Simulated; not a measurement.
**The substitutional impurity Ag_Si in SiO2 (P3_121) at charge −1**

Wanted: the geometry of Ag_Si at charge −1 in SiO2 (P3_121), and the states that it brings. We take a cell of 72 host atoms with 1 Si taken out and 1 Ag put in.

Calculated with an electronic-structure code; plane-wave PAW DFT, r2SCAN; relaxation and single points of a defect supercell at fixed charge in a uniform background.

## 1. The starting structure

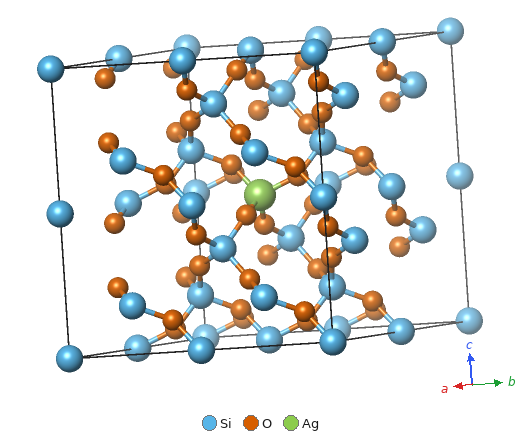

The cell as given, slightly off an axis (silicon blue, oxygen orange, silver green). Bonds to atoms that aren't drawn are left out. Some periodic images of atoms are drawn too.

The cell holds 72 atoms: 23 Si, 48 O and 1 Ag. Cell: a = 9.842 Å, b = 9.842 Å, c = 10.833 Å, α = 90.0°, β = 90.0°, γ = 120.0°. It derives from SiO2 (space group P3_121). Nearest the centre at fractional (0.266, 0.266, 0.500): Ag10 at 0.00 Å, O9 at 1.61 Å, O14 at 1.61 Å, O16 at 1.62 Å, O4 at 1.62 Å, Si30 at 3.06 Å, Si38 at 3.06 Å, Si12 at 3.06 Å. The cell carries charge −1.

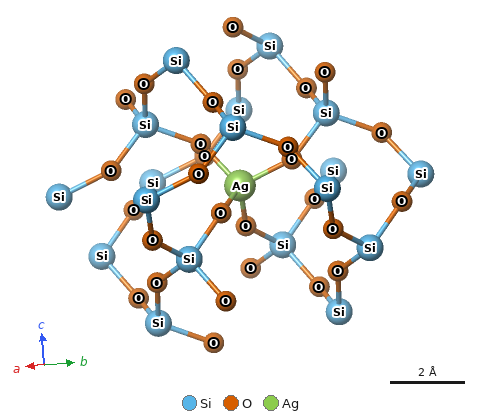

The atoms within 5 Å of the centre.

As a file:

```xyz
72
Lattice="9.8422 0.0000 0.0000 -4.9211 8.5236 0.0000 0.0000 0.0000 10.8331" Properties=species:S:1:pos:R:3 pbc="T T T"
Si    1.3066    2.2631    0.0000
Si   -1.1539    1.9987    3.6110
Si    2.3079    0.0000    1.8055
O     0.3072    1.7610    4.2497
O     0.7818    3.6474    0.6387
O    -1.0891    3.1152    2.4442
O     1.3715    1.1466    1.1668
O     3.2424    0.6144    2.9723
O     2.7678    2.5008    4.7778
Ag    1.3066    2.2631    5.4165
Si   -1.1539    1.9987    9.0276
Si    2.3079    0.0000    7.2220
O     0.3072    1.7610    9.6663
O     0.7818    3.6474    6.0552
O    -1.0891    3.1152    7.8608
O     1.3715    1.1466    6.5833
O     3.2424    0.6144    8.3889
O     2.7678    2.5008   10.1944
Si   -1.1539    6.5249    0.0000
Si   -3.6145    6.2605    3.6110
Si   -0.1527    4.2618    1.8055
O    -2.1533    6.0228    4.2497
O    -1.6787    7.9092    0.6387
O    -3.5496    7.3770    2.4442
O    -1.0891    5.4084    1.1668
O     0.7818    4.8762    2.9723
O     0.3072    6.7626    4.7778
Si   -1.1539    6.5249    5.4165
Si   -3.6145    6.2605    9.0276
Si   -0.1527    4.2618    7.2220
O    -2.1533    6.0228    9.6663
O    -1.6787    7.9092    6.0552
O    -3.5496    7.3770    7.8608
O    -1.0891    5.4084    6.5833
O     0.7818    4.8762    8.3889
O     0.3072    6.7626   10.1944
Si    6.2277    2.2631    0.0000
Si    3.7672    1.9987    3.6110
Si    7.2290    0.0000    1.8055
O     5.2283    1.7610    4.2497
O     5.7029    3.6474    0.6387
O     3.8320    3.1152    2.4442
O     6.2926    1.1466    1.1668
O     8.1635    0.6144    2.9723
O     7.6889    2.5008    4.7778
Si    6.2277    2.2631    5.4165
Si    3.7672    1.9987    9.0276
Si    7.2290    0.0000    7.2220
O     5.2283    1.7610    9.6663
O     5.7029    3.6474    6.0552
O     3.8320    3.1152    7.8608
O     6.2926    1.1466    6.5833
O     8.1635    0.6144    8.3889
O     7.6889    2.5008   10.1944
Si    3.7672    6.5249    0.0000
Si    1.3066    6.2605    3.6110
Si    4.7684    4.2618    1.8055
O     2.7678    6.0228    4.2497
O     3.2424    7.9092    0.6387
O     1.3715    7.3770    2.4442
O     3.8320    5.4084    1.1668
O     5.7029    4.8762    2.9723
O     5.2283    6.7626    4.7778
Si    3.7672    6.5249    5.4165
Si    1.3066    6.2605    9.0276
Si    4.7684    4.2618    7.2220
O     2.7678    6.0228    9.6663
O     3.2424    7.9092    6.0552
O     1.3715    7.3770    7.8608
O     3.8320    5.4084    6.5833
O     5.7029    4.8762    8.3889
O     5.2283    6.7626   10.1944
```

Screening for the image-charge correction: ε∞ = (2.49, 2.49, 2.52), ε0 = (4.64, 4.64, 4.86), computed on the host (DFPT, PBEsol, on the r2SCAN cell), and a cell off the functional's own equilibrium shifts the ionic part.

The cell's shortest repeat is 9.8 Å.

Spin is on, and the cell's moment is fixed at 2 μB.

## 2. Geometry, r2SCAN

Random displacements of about 0.05 Å break the site symmetry at the start, so that the relaxation can reach a distorted minimum if there is one. Forces are taken at one point at (¼, ¼, ¼). The cell holds 1 electron more than the neutral one, with a uniform background that keeps it neutral on the whole. The moment is locked at 2 μB to get this spin state; other moments, where tried, are runs of their own.

qm1_M2.relax/input.yaml reads:

```yaml
crystal:
  lattice:
    - [4.92110207, 0.0, 0.0]
    - [-2.46055103, 4.2617994, 0.0]
    - [0.0, 0.0, 5.41653476]
  atoms:
    - { symbol: Si, position: [0.53102872, 0.53102872, 0.0] }
    - { symbol: Si, position: [0.0, 0.46897128, 0.66666667] }
    - { symbol: Si, position: [0.46897128, 0.0, 0.33333333] }
    - { symbol: O, position: [0.26903805, 0.413213, 0.78458424] }
    - { symbol: O, position: [0.586787, 0.85582505, 0.11791757] }
    - { symbol: O, position: [0.14417495, 0.73096195, 0.4512509] }
    - { symbol: O, position: [0.413213, 0.26903805, 0.21541576] }
    - { symbol: O, position: [0.73096195, 0.14417495, 0.5487491] }
    - { symbol: O, position: [0.85582505, 0.586787, 0.88208243] }
  supercell: [2, 2, 2]
  defects: [{ substitution: { at: 9, symbol: Ag } }]
total_charge: -1
basis:
  ecutwfc: 500
  xc_grid: 2
hamiltonian:
  xc: r2scan
  pseudopotentials: { kind: paw, paw: { folder: soft_1 } }
kpoints:
  mp_grid: { grid: [1, 1, 1], shift: [0.25, 0.25, 0.25] }
magnetization:
  spin_polarized: true
  initial_magnetization: 2
  spin_locking: { lock_magnetization: hard }
scf:
  occupations: { method: fixed }
  max_iter: 100
output:
  forces: true
  charged_corrections: { epsilon: [2.49, 2.49, 2.52], static_epsilon: [4.64, 4.64, 4.86] }
relax:
  f_tol: 0.02
  max_steps: 80
  random_displacement: { amplitude: 0.05, seed: 4179 }
checkpoint:
  write: "../qm1_M2.relax.run"
  compress: false
  write_wavefunctions: true
  write_every: 100000
```

Command:

```bash
$ dft run input.yaml --threads 4 --pin off --max-ram 15073MiB --backend cpu --events-out ev --progress --plain --runs-dir out
```

Numbers of over 12 decimals in the logs are rounded to 6 here.

The program printed:

```text
[... repeated set-up lines and file paths are left out, and long positions are rounded to six places ...]
Warning: This run holds its total moment fixed (magnetization.spin_locking.lock_magnetization: hard) and mixes its density by anderson or broyden (scf.mixing.algorithm, typed or taken by auto). [...]
Engine: dft, x86_64-unknown-linux-gnu
Pseudopotentials: kind: paw
Pseudopotential: Si, paw, valence charge 4, recommended cutoff 500 eV (meta_gga), soft_1/Si.paw
Pseudopotential: O, paw, valence charge 6, recommended cutoff 500 eV (meta_gga), soft_1/O.paw
Pseudopotential: Ag, paw, valence charge 19, recommended cutoff 500 eV (meta_gga), soft_1/Ag.paw
Functional definition: r2SCAN
  parameter k0 = 0.174
  parameter k1 = 0.065
  parameter a1 = 4.9479
  exchange = r2scan_x(k0 = k0, k1 = k1, a1 = a1)
  correlation = r2scan_c
Crystal: 72 atoms, lattice volume = 908.797 Å³
Basis set: ecut = 500 eV, 23025 PW (Γ), exchange–correlation on 144×144×160 points (8 copies of the dense FFT grid, shifted against one another)
Bands: 273, of which v1, the nominal top of the filled ones, is band 200 counted from 1 (199 counted from 0)
Symmetry: 1 space group operations
k-points: 1
Non-local potential: Si, projectors of the file, l = 0: 2, l = 1: 2, l = 2: 1
Non-local potential: O, projectors of the file, l = 0: 2, l = 1: 2, l = 2: 1
Non-local potential: Ag, projectors of the file, l = 0: 3, l = 1: 2, l = 2: 2, l = 3: 1
PAW form: soft (Blöchl's): semilocal exchange-correlation on the pseudo side does not see the compensation charge
PAW frozen core: Si, regenerated for the run's functional (the file was generated under x = pbe(κ = 0.804, μ = 0.219515), c = pbe(β = 0.066725))
PAW frozen core: O, regenerated for the run's functional (the file was generated under x = pbe(κ = 0.804, μ = 0.219515), c = pbe(β = 0.066725))
PAW frozen core: Ag, regenerated for the run's functional (the file was generated under x = pbe(κ = 0.804, μ = 0.219515), c = pbe(β = 0.066725))
PAW one-centre angular grid: Si, 302 points (default); XC on 160 Gauss nodes
PAW one-centre angular grid: O, 302 points (default); XC on 160 Gauss nodes
PAW one-centre angular grid: Ag, 590 points (default); XC on 160 Gauss nodes
Initial density: superposition of atomic densities (chi_scale 0.1, normalization cell, long waves kept (reshape's long-wave potential 0.52 eV rms))
Starting moments: Σ|m| = 2 μB on 72 of 72 sites
Initial wavefunctions: pseudopotential atomic-orbital guess
Functional: x = r2scan, c = r2scan; τ floored in thin density (d = 2e-4 eV/Å³)
SCF iter   1: F=—  HF=-49682.314751 eV  |F-HF|=—  |Δ(HF+E_count)|=         —  Δρ=6.55e-2 (↑6.55e-2 ↓6.25e-2)  dr2=1.40e2  dr2_τ=4.09e0  dr2_m=1.07e0  M=2.000 μB ∫|m|=2.097 μB  β_m=1.20  ethr=3.10e-3  ⟨swp⟩=5.0  Hψ=1782  notcnv=0  defer=140
preconditioner: auto → Resta (q_TF=auto, 2.380 Å⁻¹)  ε∞=2.7  [insulator: Δε(μ)=0.898 eV  Ē_g=18.968 eV  n_scr=212 (ndim 8)  ℏωp=24.4 eV  f_vac=0.006  ε∞_Penn≈2.7]
spin=Collinear: Resta preconditioning applied to the charge; magnetization (m = ρ↑ − ρ↓) channel mixes plain (no charge-response kernel on spin).
SCF iter   2: F=—  HF=-49655.817748 eV  |F-HF|=—  |Δ(HF+E_count)|=    2.65e1  Δρ=3.20e-2 (↑3.12e-2 ↓3.20e-2)  dr2=3.72e1  dr2_τ=3.90e-1  dr2_m=2.78e-2  M=2.000 μB ∫|m|=2.101 μB  β_m=1.20  ethr=3.10e-3  ⟨swp⟩=3.5  Hψ=974  notcnv=0  defer=140  κ⁻¹=1.0e0(r=1)
SCF iter   3: F=—  HF=-49653.395525 eV  |F-HF|=—  |Δ(HF+E_count)|=    2.42e0  Δρ=1.64e-2 (↑1.61e-2 ↓1.64e-2)  dr2=5.11e0  dr2_τ=8.78e-2  dr2_m=2.13e-2  M=2.000 μB ∫|m|=2.097 μB  β_m=1.20  ethr=3.10e-3  ⟨swp⟩=3.0  Hψ=956  notcnv=0  defer=140  κ⁻¹=6.1e-2(r=2)
SCF iter   4: F=—  HF=-49653.913780 eV  |F-HF|=—  |Δ(HF+E_count)|=   5.18e-1  Δρ=1.03e-2 (↑1.03e-2 ↓1.02e-2)  dr2=1.81e0  dr2_τ=3.85e-2  dr2_m=5.27e-3  M=2.000 μB ∫|m|=2.078 μB  β_m=1.20  ethr=1.28e-3  ⟨swp⟩=2.0  Hψ=568  notcnv=0  defer=140  κ⁻¹=9.0e-3(r=3)
SCF iter   5: F=—  HF=-49654.221695 eV  |F-HF|=—  |Δ(HF+E_count)|=   3.08e-1  Δρ=1.78e-3 (↑1.74e-3 ↓1.78e-3)  dr2=6.66e-2  dr2_τ=1.45e-3  dr2_m=6.07e-3  M=2.000 μB ∫|m|=2.077 μB  β_m=1.20  ethr=4.54e-4  ⟨swp⟩=3.0  Hψ=818  notcnv=0  defer=142  κ⁻¹=1.2e-3(r=4)
SCF iter   6: F=—  HF=-49654.247952 eV  |F-HF|=—  |Δ(HF+E_count)|=   2.63e-2  Δρ=1.02e-3 (↑1.01e-3 ↓1.02e-3)  dr2=2.57e-2  dr2_τ=5.85e-4  dr2_m=3.63e-5  M=2.000 μB ∫|m|=2.071 μB  β_m=1.20  ethr=1.66e-5  ⟨swp⟩=2.0  Hψ=722  notcnv=0  defer=142  κ⁻¹=1.1e-4(r=5)
SCF iter   7: F=—  HF=-49654.259681 eV  |F-HF|=—  |Δ(HF+E_count)|=   1.17e-2  Δρ=4.28e-4 (↑4.28e-4 ↓4.20e-4)  dr2=3.91e-3  dr2_τ=9.53e-5  dr2_m=3.25e-5  M=2.000 μB ∫|m|=2.070 μB  β_m=1.20  ethr=6.44e-6  ⟨swp⟩=2.5  Hψ=725  notcnv=0  defer=142  κ⁻¹=1.8e-5(r=6)
SCF iter   8: F=—  HF=-49654.263062 eV  |F-HF|=—  |Δ(HF+E_count)|=   3.38e-3  Δρ=1.44e-4 (↑1.40e-4 ↓1.44e-4)  dr2=5.28e-4  dr2_τ=1.17e-5  dr2_m=4.71e-6  M=2.000 μB ∫|m|=2.069 μB  β_m=1.20  ethr=9.78e-7  ⟨swp⟩=2.0  Hψ=774  notcnv=0  defer=142  κ⁻¹=6.0e-6(r=7)
SCF iter   9: F=—  HF=-49654.263406 eV  |F-HF|=—  |Δ(HF+E_count)|=   3.44e-4  Δρ=8.23e-5 (↑8.23e-5 ↓7.89e-5)  dr2=1.61e-4  dr2_τ=2.96e-6  dr2_m=5.50e-7  M=2.000 μB ∫|m|=2.068 μB  β_m=1.20  ethr=1.32e-7  ⟨swp⟩=2.0  Hψ=756  notcnv=0  defer=142  κ⁻¹=1.0e-6(r=8)
SCF iter  10: F=—  HF=-49654.263513 eV  |F-HF|=—  |Δ(HF+E_count)|=   1.07e-4  Δρ=3.16e-5 (↑3.13e-5 ↓3.16e-5)  dr2=2.34e-5  dr2_τ=5.97e-7  dr2_m=1.82e-7  M=2.000 μB ∫|m|=2.068 μB  β_m=1.20  ethr=4.01e-8  ⟨swp⟩=2.5  Hψ=759  notcnv=0  defer=142  κ⁻¹=7.4e-7(r=8)
SCF iter  11: F=-49654.263537 eV  HF=-49654.263533 eV  |F-HF|=3.83e-6  |Δ(HF+E_count)|=   2.05e-5  Δρ=1.49e-5 (↑1.49e-5 ↓1.46e-5)  dr2=4.19e-6  dr2_τ=1.34e-7  dr2_m=3.83e-8  M=2.000 μB ∫|m|=2.069 μB  ethr=2.50e-9  ⟨swp⟩=4.0  Hψ=1650  notcnv=0
SCF 1 converged in 11 iterations: F = -49654.263537 eV  dr2 = 4.19e-6
  greatest PAW one-centre occupation: 1.004 electrons in one spin orbital (limit 2), on the Ag atom at site 9 (counted from 0), in its partial waves of l = 0
relax step   1: F+E_penalty+E_count = -49654.26353700 eV  Δ(F+E_penalty+E_count) = +0.000e0 eV  max|allowed force component| = 2.037e1 eV/Å  Δτ_max = 0.0000 Å  (11 SCF iters, dr2 threshold 1.00e-5 eV, accepted)
[... the SCF cycles and remarks between the steps are left out from here to the last step ...]
relax step   2: F+E_penalty+E_count = -49665.61702535 eV  Δ(F+E_penalty+E_count) = -1.135e1 eV  max|allowed force component| = 6.600e0 eV/Å  Δτ_max = 0.1946 Å  (8 SCF iters, dr2 threshold 1.00e-4 eV, accepted)
[...]
SCF iter   3: F=—  HF=-49670.519288 eV  |F-HF|=—  |Δ(HF+E_count)|=   9.90e-5  Δρ=1.42e-4 (↑1.42e-4 ↓1.41e-4)  dr2=4.06e-4  dr2_τ=6.74e-6  dr2_m=1.24e-6  M=2.000 μB ∫|m|=2.183 μB  β_m=1.20  ethr=2.49e-7  ⟨swp⟩=1.5  Hψ=516  notcnv=0  defer=135  κ⁻¹=2.4e-2(r=2)
SCF iter   4: F=—  HF=-49670.519282 eV  |F-HF|=—  |Δ(HF+E_count)|=   6.60e-6  Δρ=4.77e-5 (↑4.77e-5 ↓4.29e-5)  dr2=3.85e-5  dr2_τ=8.11e-7  dr2_m=5.73e-7  M=2.000 μB ∫|m|=2.183 μB  β_m=1.20  ethr=1.01e-7  ⟨swp⟩=2.0  Hψ=812  notcnv=0  defer=134  κ⁻¹=3.5e-3(r=3)
SCF iter   5: F=—  HF=-49670.520055 eV  |F-HF|=—  |Δ(HF+E_count)|=   7.73e-4  Δρ=2.67e-5 (↑2.53e-5 ↓2.67e-5)  dr2=1.15e-5  dr2_τ=2.68e-7  dr2_m=2.16e-7  M=2.000 μB ∫|m|=2.183 μB  β_m=1.20  ethr=9.62e-9  ⟨swp⟩=2.5  Hψ=812  notcnv=0  defer=134  κ⁻¹=1.4e-3(r=4)
SCF iter   6: F=—  HF=-49670.520058 eV  |F-HF|=—  |Δ(HF+E_count)|=   3.34e-6  Δρ=1.40e-5 (↑1.40e-5 ↓1.38e-5)  dr2=3.52e-6  dr2_τ=6.75e-8  dr2_m=1.50e-8  M=2.000 μB ∫|m|=2.183 μB  β_m=1.20  ethr=2.87e-9  ⟨swp⟩=2.0  Hψ=809  notcnv=0  defer=134  κ⁻¹=2.7e-4(r=5)
SCF iter   7: F=—  HF=-49670.520059 eV  |F-HF|=—  |Δ(HF+E_count)|=   1.05e-6  Δρ=5.90e-6 (↑4.69e-6 ↓5.90e-6)  dr2=5.20e-7  dr2_τ=1.54e-8  dr2_m=3.80e-8  M=2.000 μB ∫|m|=2.183 μB  β_m=1.20  ethr=8.80e-10  ⟨swp⟩=2.0  Hψ=810  notcnv=0  defer=134  κ⁻¹=4.3e-5(r=6)
SCF iter   8: F=—  HF=-49670.520059 eV  |F-HF|=—  |Δ(HF+E_count)|=   2.08e-7  Δρ=2.32e-6 (↑2.20e-6 ↓2.32e-6)  dr2=1.08e-7  dr2_τ=2.20e-9  dr2_m=7.69e-10  M=2.000 μB ∫|m|=2.183 μB  β_m=1.20  ethr=1.30e-10  ⟨swp⟩=2.0  Hψ=810  notcnv=0  defer=134  κ⁻¹=8.9e-6(r=7)
SCF iter   9: F=-49670.520060 eV  HF=-49670.520060 eV  |F-HF|=2.94e-8  |Δ(HF+E_count)|=   6.81e-8  Δρ=1.29e-6 (↑1.29e-6 ↓1.29e-6)  dr2=3.67e-8  dr2_τ=8.05e-10  dr2_m=7.16e-10  M=2.000 μB ∫|m|=2.183 μB  ethr=2.50e-11  ⟨swp⟩=4.0  Hψ=1460  notcnv=0
SCF 13 converged in 9 iterations: F = -49670.520060 eV  dr2 = 3.67e-8
relax step  13: F+E_penalty+E_count = -49670.52005959 eV  Δ(F+E_penalty+E_count) = -4.274e-4 eV  max|allowed force component| = 9.085e-3 eV/Å  Δτ_max = 0.0080 Å  (9 SCF iters, accepted)
NSCF: frozen V_eff on 1 k-points
the band table was solved once a step of the walk had ended and its energy, with any forces and stress, was formed, with the checks that follow a solve (2936 applications of the Hamiltonian). They found nothing against the state; [...]
iter 1 solved again at ethr=9.18e-12 eV; its pass at ethr=3.10e-3 eV (dr2=3.67e-8 eV) is discarded
SCF iter   1: F=—  HF=-49670.520060 eV  |F-HF|=—  |Δ(HF+E_count)|=         —  Δρ=1.29e-6 (↑1.29e-6 ↓1.29e-6)  dr2=3.67e-8  dr2_τ=8.05e-10  dr2_m=7.16e-10  M=2.000 μB ∫|m|=2.183 μB  β_m=1.20  ethr=9.18e-12  ⟨swp⟩=1.0  Hψ=1516  notcnv=0
SCF iter   2: F=-49670.520060 eV  HF=-49670.520060 eV  |F-HF|=1.88e-8  |Δ(HF+E_count)|=   1.47e-8  Δρ=9.27e-7 (↑9.12e-7 ↓9.27e-7)  dr2=2.09e-8  dr2_τ=3.72e-10  dr2_m=2.58e-11  M=2.000 μB ∫|m|=2.183 μB  ethr=9.17e-12  ⟨swp⟩=3.0  Hψ=1065  notcnv=0
SCF 14 converged in 2 iterations: F = -49670.520060 eV  dr2 = 2.09e-8
NSCF: frozen V_eff on 1 k-points
the band table was solved once a step of the walk had ended and its energy, with any forces and stress, was formed, with the checks that follow a solve (1899 applications of the Hamiltonian). They found nothing against the state; [...]
SCF converged after 2 iterations
Stability not checked: this state was not tested for a lower state beside it, because the mixer in use, unlike msr1, does not test its closes by its own steps (another_mixer; see scf.mixing.algorithm and scf.lower_state_search)
Magnetization: 2.0000 μB (201.0000 up, 199.0000 down)
Absolute magnetization: 2.1819 μB (∫|ρ↑−ρ↓|, with the PAW one-centre terms)
Spin contamination: 0.0077 ħ² per cell (⟨S²⟩ above its minimum at these occupations)
Per-site moments (μB) at R_I (Å): [(6.765714708313374e-6, 0.666414), (0.000611636, 0.663498), (-4.169232436200931e-5, 0.664350), [... 69 left out ...]
Free energy (F): -49670.520060 eV
Harris-Foulkes:  -49670.520060 eV  (|F-HF|=1.88e-8)
Internal energy: -49670.520060 eV  (E = F + TS)
E sigma→0 (E₀):  -49670.520060 eV
Fermi energy:    3.811878 (↑ 3.811878, ↓ 3.491290) eV
--- Per-component energies (eV) ---
  E_band       = -2320.601661
  E_kinetic    = 9824.755510
  E_local      = -27187.937493  (includes V_loc(G=0)·N_el)
  E_nonlocal   = 3007.002116
  E_hartree    = 10406.422646
  E_xc         = -4825.705475
  E_vxc        = -6401.564409  (∫ρ·V_xc dr)
  E_paw        = -23857.568609  (= ΣΔE_a)
  E_vpaw       = -2778.588205  (= ΣTr[D̂ρ^β])
  E_aug_tail   = 0.013629  (compensation charges beyond the density's cutoff)
  E_vtau       = 402.872399  (kinetic-family band-sum trace: ∫τ·v_τ [+ j·A + Jᵃ·Aᵃ] dr)
  E_ewald      = -17033.701943
  E_core_change = -3.800441  (= ΣΔE_core)
  E_smearing   = -0.000000  (= −TS)
  E_closure    = 0.000000  (closes the sum)
  E_deformation_potential = -11.994269  (in the stress; not in F)
  Σ components = -49670.520060   (vs F -49670.520060, Δ=0.00e0)
--- Forces (eV/Å), atoms counted from 1 ---
  atom   1  Si    -0.00109023    -0.00126027     0.00482674
  atom   2  Si    -0.00076332    -0.00072480     0.00364007
  [... 1 atom left out ...]
  atom   4  O      0.00113239    -0.00081287     0.00071977
  [... 4 atoms left out ...]
  atom   9  O     -0.00102115     0.00131657     0.00194306
  atom  10  Ag     0.00318376    -0.00265846    -0.00377042
  [... 1 atom left out ...]
  atom  12  Si    -0.00043062     0.00045600    -0.00201423
  [... 1 atom left out ...]
  atom  14  O     -0.00336260     0.00166677     0.00215720
  [... 1 atom left out ...]
  atom  16  O     -0.00111471    -0.00031766    -0.00092179
  [... 13 atoms left out ...]
  atom  30  Si     0.00039176    -0.00197910    -0.00483642
  [... 1 atom left out ...]
  atom  32  O      0.00004737     0.00048964     0.00076434
  [... 5 atoms left out ...]
  atom  38  Si     0.00049063     0.00120152     0.00495440
  [... 34 atoms left out ...]
  max |Σ_I F_I| component: 6.95e-4 eV/Å
--- Charged-cell corrections in eV (Makov–Payne, q = -1.000 e, ε = [4.640, 4.640, 4.860]) ---
  F (periodic)     = -49670.520060  (uncorrected; the corrections below are reported, never added to it)
  E_corr1          = +0.447975  (monopole, q²α_M/2ε̄L, of the cell on which ε is isotropic)
  F Makov-Payne    = -49670.072085  (F + E_corr1; no measured alignment; for a localised charge, not one spread in a band: unchecked)
  no potential alignment in this run, which stands beside a crystal: run the host's input off dft write-host-input, and read the two finished runs by dft place-levels (neither reads a slab, a wire or a sheet, whose cell leaves a vacuum)
--- Band table (eV) ---
  k-point 0 ↑: bands = ["-90.4598", "-53.1319", "-52.9975", "-52.9559", [... 265 left out ...] "15.0948", "15.1442", "15.2007", "15.2280"]
  k-point 0 ↓: bands = ["-89.5857", "-52.1898", "-52.1454", "-52.0952", [... 265 left out ...] "15.1105", "15.1611", "15.2246", "15.2547"]
--- Relaxed structure (13 steps of the walk, 12 accepted, 0 SCFs on fresh bases) ---
  F+E_penalty+E_count = -49670.52005959 eV   max|allowed force component| = 9.085e-3 eV/Å
  atoms:
    - { symbol: Si, position: [0.270226, 0.270244, 0.000200] }
    - { symbol: Si, position: [0.012839, 0.224762, 0.330052] }
    [... 1 atom left out ...]
    - { symbol: O, position: [0.154473, 0.193458, 0.361976] }
    [... 4 atoms left out ...]
    - { symbol: O, position: [0.481065, 0.259233, 0.467170] }
    - { symbol: Ag, position: [0.317733, 0.317688, 0.500271] }
    [... 1 atom left out ...]
    - { symbol: Si, position: [0.224628, 0.012749, 0.670301] }
    [... 1 atom left out ...]
    - { symbol: O, position: [0.259391, 0.481113, 0.533198] }
    [... 1 atom left out ...]
    - { symbol: O, position: [0.193347, 0.154405, 0.638441] }
    [... 13 atoms left out ...]
    - { symbol: Si, position: [0.220501, 0.522296, 0.664793] }
    [... 1 atom left out ...]
    - { symbol: O, position: [0.271589, 0.945179, 0.550985] }
    [... 5 atoms left out ...]
    - { symbol: Si, position: [0.522332, 0.220477, 0.335564] }
    [... 34 atoms left out ...]
```

The job ended after 12 min (4 threads of Intel Xeon Platinum 8259CL at 2.50GHz (Skylake/Cascade Lake), shared host; peak memory 3.8 GiB).

(Continued in part 2 of 2.)

[Logs are printed without paths, hosts, clocks, repeated set-up lines and the standing remarks that a program may print on its own settings, such as how far it seeks lower states.]

[Hosts, paths, dates, database ids (printed as entryN), source tags and the programs' standing remarks are cut or masked in the printed files.]

[A defect's name tells the site on which it was built; relaxed atoms can leave that site.]

[For some hosts the program warned that the k-mesh of the response run may be too coarse for force constants and the static dielectric constant; such warnings are not shown here.]
